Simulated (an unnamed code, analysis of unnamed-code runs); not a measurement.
**Formation energy and levels of the vacancy V_Cl in AlClO (Pmmn)**

Aim: at which Fermi levels does V_Cl in AlClO (Pmmn) change its charge? The model is a cell of 48 host atoms with 1 Cl taken out.

Program: the unnamed code. Level of theory: place-levels on PBEsol runs: charge-transition levels and formation energies with image-charge correction and potential alignment at the atomic sites. Results are calculated unless marked as measured.

### Step 1. The starting structure

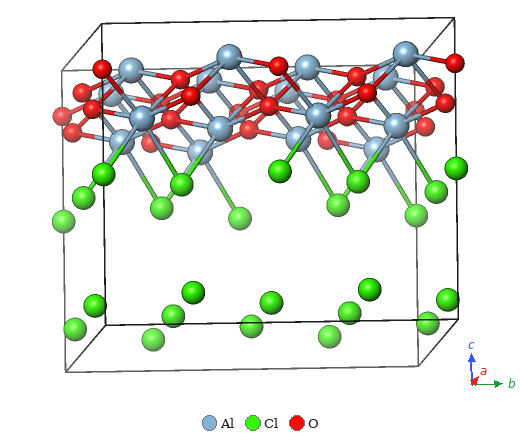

The cell as given, slightly off an axis (aluminium light blue, chlorine green, oxygen red). Bonds to atoms that aren't drawn are left out. Some periodic images of atoms are drawn too.

The cell holds 47 atoms: 16 Al, 15 Cl and 16 O. Its edges and angles: a = 9.610 Å, b = 9.610 Å, c = 8.287 Å, α = 90.0°, β = 90.0°, γ = 81.6°. It derives from AlClO (space group Pmmn). Nearest the centre at fractional (0.500, 0.500, 0.698): Al14 at 2.30 Å, Al25 at 2.30 Å, O46 at 2.89 Å, Cl18 at 3.14 Å, Cl30 at 3.14 Å, O33 at 3.20 Å, O44 at 3.20 Å, O22 at 3.20 Å.

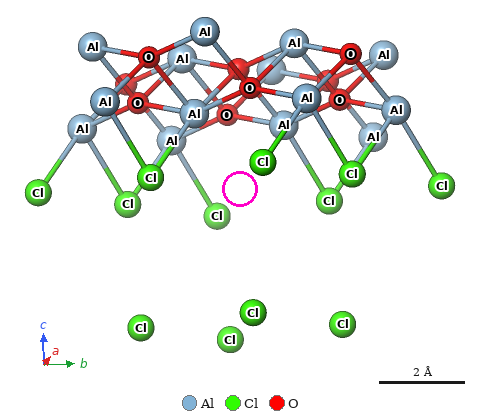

The atoms within 5 Å of the centre. A ring marks the centre wherever it is empty. Bonds to atoms that aren't drawn are left out.

Structure file:

```xyz
47
Lattice="6.2777 7.2757 0.0000 -6.2777 7.2757 0.0000 0.0000 0.0000 8.2875" Properties=species:S:1:pos:R:3 pbc="T T T"
Al   -1.5694    3.6379    7.4646
Al    1.5694    3.6379    7.4646
Al    0.0000    1.8189    0.8229
Al    0.0000    5.4568    0.8229
Cl    0.0000    0.0000    5.7877
Cl    0.0000    3.6379    5.7877
Cl   -1.5694    1.8189    2.4998
Cl    1.5694    1.8189    2.4998
O    -1.5694    1.8189    7.8999
O     1.5694    1.8189    7.8999
O     0.0000    0.0000    0.3876
O     0.0000    3.6379    0.3876
Al   -4.7083    7.2757    7.4646
Al   -1.5694    7.2757    7.4646
Al   -3.1389    5.4568    0.8229
Al   -3.1389    9.0947    0.8229
Cl   -3.1389    3.6379    5.7877
Cl   -3.1389    7.2757    5.7877
Cl   -4.7083    5.4568    2.4998
Cl   -1.5694    5.4568    2.4998
O    -4.7083    5.4568    7.8999
O    -1.5694    5.4568    7.8999
O    -3.1389    3.6379    0.3876
O    -3.1389    7.2757    0.3876
Al    1.5694    7.2757    7.4646
Al    4.7083    7.2757    7.4646
Al    3.1389    5.4568    0.8229
Al    3.1389    9.0947    0.8229
Cl    3.1389    3.6379    5.7877
Cl    3.1389    7.2757    5.7877
Cl    1.5694    5.4568    2.4998
Cl    4.7083    5.4568    2.4998
O     1.5694    5.4568    7.8999
O     4.7083    5.4568    7.8999
O     3.1389    3.6379    0.3876
O     3.1389    7.2757    0.3876
Al   -1.5694   10.9136    7.4646
Al    1.5694   10.9136    7.4646
Al    0.0000    9.0947    0.8229
Al    0.0000   12.7325    0.8229
Cl    0.0000   10.9136    5.7877
Cl   -1.5694    9.0947    2.4998
Cl    1.5694    9.0947    2.4998
O    -1.5694    9.0947    7.8999
O     1.5694    9.0947    7.8999
O     0.0000    7.2757    0.3876
O     0.0000   10.9136    0.3876
```

Known beforehand: the electronic dielectric constant, (3.43, 2.94, 3.12), and the static one, (9.45, 5.08, 4.65), computed on the host (DFPT, PBEsol, on the LDA cell), and a cell off the functional's own equilibrium shifts the ionic part.

The cell's shortest repeat is 8.3 Å.

### Step 2. Charge states

A transition level is the Fermi level at which two charge states cost the same, so each charge needs its own total energy, at its own relaxed structure.

Random displacements of about 0.08 Å break the site symmetry at the start, so that the relaxation can reach a distorted minimum if there is one. Forces are taken at the zone centre alone. The cell holds 1 electron fewer than the neutral one, with a uniform background that keeps it neutral on the whole.

The sampling was tested on the host first: at the k-points planned (1x1x1 Gamma-centred) its energy lies 0.004 eV an atom from the dense-mesh value, under the bound of 0.02 eV set for this test; that bounds the host's error, not the defect's.

One state's input; the others differ in charge, spin, start and seed, and in occupations where the table says so.

File qp1.relax_smeared/input.yaml:

```yaml
crystal:
  lattice:
    - [3.13885122, 3.63786706, 0.0]
    - [-3.13885122, 3.63786706, 0.0]
    - [0.0, 0.0, 8.28747699]
  atoms:
    - { symbol: Al, position: [0.25, 0.75, 0.90070797] }
    - { symbol: Al, position: [0.75, 0.25, 0.90070797] }
    - { symbol: Al, position: [0.25, 0.25, 0.09929203] }
    - { symbol: Al, position: [0.75, 0.75, 0.09929203] }
    - { symbol: Cl, position: [0.0, 0.0, 0.69836152] }
    - { symbol: Cl, position: [0.5, 0.5, 0.69836152] }
    - { symbol: Cl, position: [0.0, 0.5, 0.30163848] }
    - { symbol: Cl, position: [0.5, 0.0, 0.30163848] }
    - { symbol: O, position: [0.0, 0.5, 0.95323127] }
    - { symbol: O, position: [0.5, 0.0, 0.95323127] }
    - { symbol: O, position: [0.0, 0.0, 0.04676873] }
    - { symbol: O, position: [0.5, 0.5, 0.04676873] }
  supercell: [2, 2, 1]
  defects: [{ vacancy: 40 }]
total_charge: 1
basis:
  ecutwfc: 420
  xc_grid: 2
hamiltonian:
  xc: pbesol
kpoints:
  mp_grid: { grid: [1, 1, 1] }
scf:
  occupations: { method: fermi_dirac, width: 0.01 }
  max_iter: 80
output:
  forces: true
  charged_corrections: { epsilon: [3.43, 2.94, 3.12], static_epsilon: [9.45, 5.08, 4.65] }
relax:
  f_tol: 0.01
  max_steps: 80
  random_displacement: { amplitude: 0.08, seed: 7 }
checkpoint:
  write: "../qp1.relax_smeared.run"
  compress: false
  write_wavefunctions: true
  write_every: 100000
```

Run with:

```
$ dft run input.yaml --threads 4 --pin off --max-ram 7536MiB --backend cpu --events-out ev --progress --plain --runs-dir out
```

The run of this state that the levels use, under PBEsol:

File qp1.point/input.yaml:

```yaml
crystal:
  checkpoint: "../qp1.relax_smeared.run"
  host: checkpoint
total_charge: 1
basis:
  ecutwfc: 420
  xc_grid: 2
hamiltonian:
  xc: pbesol
kpoints:
  mp_grid: { grid: [1, 1, 1] }
scf:
  occupations: { method: fermi_dirac, width: 0.01 }
  max_iter: 80
output:
  forces: true
  eigenvalues: true
  charged_corrections:
    epsilon: [3.43, 2.94, 3.12]
    static_epsilon: [9.45, 5.08, 4.65]
    defect_position: [0.5, 0.5, 0.698362]
  eigenstates: { localisation: true }
  populations: true
  band_densities: [{ bands: [v1, v1] }, { bands: [c1, c1] }]
  write_density: true
  write_potential: true
  volumetric_format: npy
checkpoint:
  read: "../qp1.relax_smeared.run"
  write: "../qp1.point.run"
  compress: false
  write_wavefunctions: false
  write_every: 100000
```

Relaxations under PBEsol at the zone centre alone; times on 4 threads of Intel Xeon 6975P-C (Granite Rapids), shared host:

```csv
charge,moment (μB),occupations,outcome,steps,largest displacement against the far atoms (Å),time
+1,0,fermi-dirac,converged,6,0.21,10 s
0,1,fermi-dirac,converged,6,0.12,16 s
```

Single points under PBEsol at the zone centre alone; times on 4 threads of Intel Xeon 6975P-C (Granite Rapids), shared host:

```csv
charge,moment (μB),occupations,outcome,time
+1,0,fermi-dirac,converged,1.8 s
0,1,fermi-dirac,converged,6.1 s
```

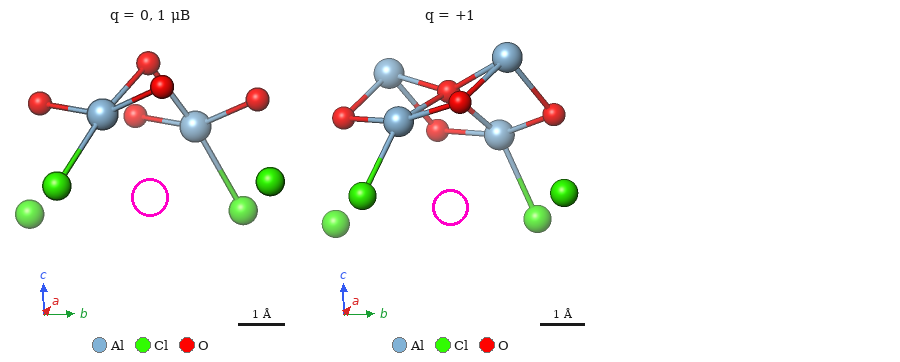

The structures near the centre after relaxation with PBEsol, by charge. A ring marks the centre wherever it is empty. Bonds to atoms that aren't drawn are left out.

Distances (Å) from the ideal centre to the nearest atoms after relaxation with PBEsol:

```csv
charge,moment (μB),1.,2.,3.,4.,5.,6.
0,1,Al 2.27,Al 2.28,O 2.98,Cl 3.01,Cl 3.02,O 3.20
+1,0,Al 2.50,Al 2.50,O 2.68,Cl 2.95,Cl 2.96,O 3.19
```

### Step 3. place-levels, PBEsol

A charged cell interacts with its images and the background, and its potential has another zero than the host's. place-levels removes the first by a point-charge model, screened by the static dielectric constant since the ions have relaxed around the charge, and the second by comparing potentials at atoms far from the defect.

The host is a run of the defect-free crystal in the same cutoffs, grids and k-points, so that basis and sampling errors cancel in part in the differences. Its band edges come from a run of the primitive cell that searches the zone for them. The host is run in a cell of 12 atoms on a matching mesh. Chemical potentials are energies per atom of Cl (Cl2 molecule), run with the same functional and cutoff.

File levels.point.yaml:

```yaml
host:
  run: host.point.run
  levels_from: { run: edges.point.run }
states: [qp1.point.run, q0_M1.point.run]
geometry_from:
  qp1.point.run: qp1.relax_smeared.run
  q0_M1.point.run: q0_M1.relax_smeared.run
  host.point.run: host.relax.run
chemical_potentials:
  Cl:
    energy: -1060.711994
    dataset: "<sha256 of the dataset>"
epsilon: [3.43, 2.94, 3.12]
static_epsilon: [9.45, 5.08, 4.65]
vertical:
  - { from: qp1.point.run, to: qp1.point_neutral.run }
```

Run with:

```
$ dft place-levels levels.point.yaml -- --threads 4 --pin off --max-ram 7536MiB
```

Numbers of over 12 decimals in the logs are rounded to 6 here.

The program printed:

```text
[... repeated set-up lines and file paths are left out, and long positions are rounded to six places ...]
(+1/0) 3.593 eV above the valence edge, 2.055 eV under the conduction edge
formation energy of charge +1: +0.385 eV with the Fermi level at the valence edge
formation energy of charge 0: +3.978 eV with the Fermi level at the valence edge
vertical +1 to 0: no energy, since no alignment is typed
  the change from vertical[0].from (qp1.point.run) to vertical[0].to (qp1.point_neutral.run): by its potential at epsilon [3.43, 2.94, 3.12] it stands at 0.500 0.499 0.785, with an rms radius of about 2.5 Å (1.6 1.6 1.1 Å across the planes of the cell's [...]
  edges by pbesol of host.levels_from (edges.point.run), its mesh sampled to repeats of 28.25 Å (the valence edge +0.009 eV and the conduction edge -0.001 eV from those of the host's own run), gap 5.648 eV; the host is sampled to repeats of 8.29 Å
  the defect's cells are sampled to repeats of 8.29 Å, like sampling
  charge +1: -33355.4014 eV with its correction of -0.007 eV, at epsilon [9.45, 5.08, 4.65], aligned at sites: -0.3784 eV, mean over 30 atomic sites at or beyond 4.14 Å from the host's site at [0.5000, 0.5000, 0.6982] by the defect at [0.5000, 0.5000, [...]
  charge 0: +0.000 eV for its dipole among its images, +0.000 omitted
  of states[0] (qp1.point.run): its only k-point is the zone centre, where a defect's energies can be off by tenths of an eV or more: see "From the zone centre to a mesh" in the quickstart; [...]
  of states[1] (q0_M1.point.run): its only k-point is the zone centre, where a defect's energies can be off by tenths of an eV or more: see "From the zone centre to a mesh" in the quickstart; [...]
  of vertical[0].from (qp1.point.run): its only k-point is the zone centre, where a defect's energies can be off by tenths of an eV or more: see "From the zone centre to a mesh" in the quickstart; [...]
  of vertical[0].to (qp1.point_neutral.run): its only k-point is the zone centre, where a defect's energies can be off by tenths of an eV or more: see "From the zone centre to a mesh" in the quickstart; [...]
```

Run time: 0.14 s. Hardware: 4 threads of Intel Xeon 6975P-C (Granite Rapids), shared host.

Levels between the charges placed, in eV above the valence top:

```csv
,gap (eV),(+1/0)
PBEsol,5.65,3.59
```

Corrections by state:

```
charge  moment (μB)  image terms and alignment (eV)  band filling (eV)                               ε used  over the lowest of its charge, as the program ranks them, band filling apart (eV)
    +1          0.0                          -0.007                  -  principal values (4.65, 5.08, 9.45)                                                                              0.000
     0          1.0                           0.000                  -                                    -                                                                              0.000
```

The charged structures listed were also run neutral, and place-levels reads from each pair, by the potential or the spins, how wide the charge is by which they differ; that can be the carrier of either run.

```csv
charge,rms radius (Å),spread where it is widest against the cell (Å),wide from (Å),reading
+1,2.5,1.63,1.65,narrow
```

The neutral runs of these pairs need not share the spin of the lowest neutral state, and very wide values only mean spread over the cell.

From the program's caveats on the states, each cut to its opening words:

- charge +1, 0 (1 μB): its only k-point is the zone centre, where a defect's energies can be off by tenths of an eV or more
- charge +1: its displacements don't fall off away from the defect: farther atoms stand 0.034 Å off the host's places
- charge 0 (1 μB): its displacements don't fall off away from the defect: farther atoms stand 0.02 Å off the host's places
- charge 0 (1 μB): flagged: stability check not made

Chemical potentials of the elements' reference phases, run alike. Formation energy by charge state (elemental references; gap 5.65 eV):

| charge | at valence top (eV) | at conduction bottom (eV) | correction included (eV) |
| --- | --- | --- | --- |
| +1 | 0.39 | 6.03 | -0.01 |
| 0 | 3.98 | 3.98 | 0.00 |

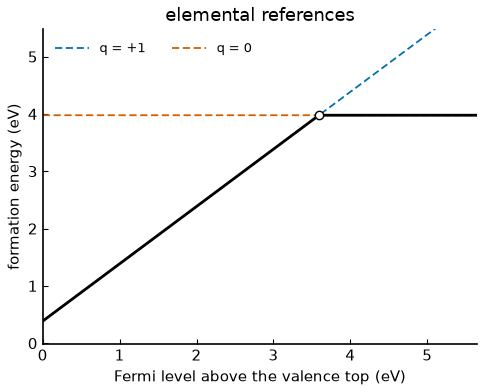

Formation energy against Fermi level; the thick line follows the lowest charge state and circles mark the transition levels.

### Step 4. Results

| Item | Value |
| --- | --- |
| gap of the host | 5.65 eV (PBEsol) |
| level (plus 1/0) | 3.59 eV above the valence top |
| lowest of the charges placed, just above the valence top (0.02 eV) | +1 |
| lowest of the charges placed, just below the conduction bottom (0.02 eV) | 0 |
| lowest formation energy at mid-gap of the charges run, elemental references | 3.21 eV |

**Reading.** Of the charges placed (0 and +1), the lowest changes at 3.59 eV (+1/0) above the valence top, in a gap of 5.65 eV. Charges above +1 and below 0 were not placed, so these runs say nothing of levels that involve them. States placed: +1 at 0 μB; 0 at 1 μB. Other spin states or structures, where not listed, weren't placed. What this leaves open: sampling at the zone centre alone can move energies of charged and open-shell states by tenths of an eV or more in cells of this size; the images are only 8.3 Å apart; PBEsol makes the gap too small and tends to spread out bound carriers; where a gas molecule sets a chemical potential or the host's formation energy, its binding is uncorrected.

[Logs are printed without paths, hosts, clocks, repeated set-up lines and the standing remarks that a program may print on its own settings, such as how far it seeks lower states.]

[Hosts, paths, dates, database ids (printed as entryN), source tags and the programs' standing remarks are cut or masked in the printed files.]

[Where a table of states has a column of steps, it counts the stored structures, which are thinned; the runs took as many ionic steps or more.]

[A defect's name tells the site on which it was built; relaxed atoms can leave that site.]

[For some hosts the program warned that the k-mesh of the response run may be too coarse for force constants and the static dielectric constant; such warnings are not shown here.]
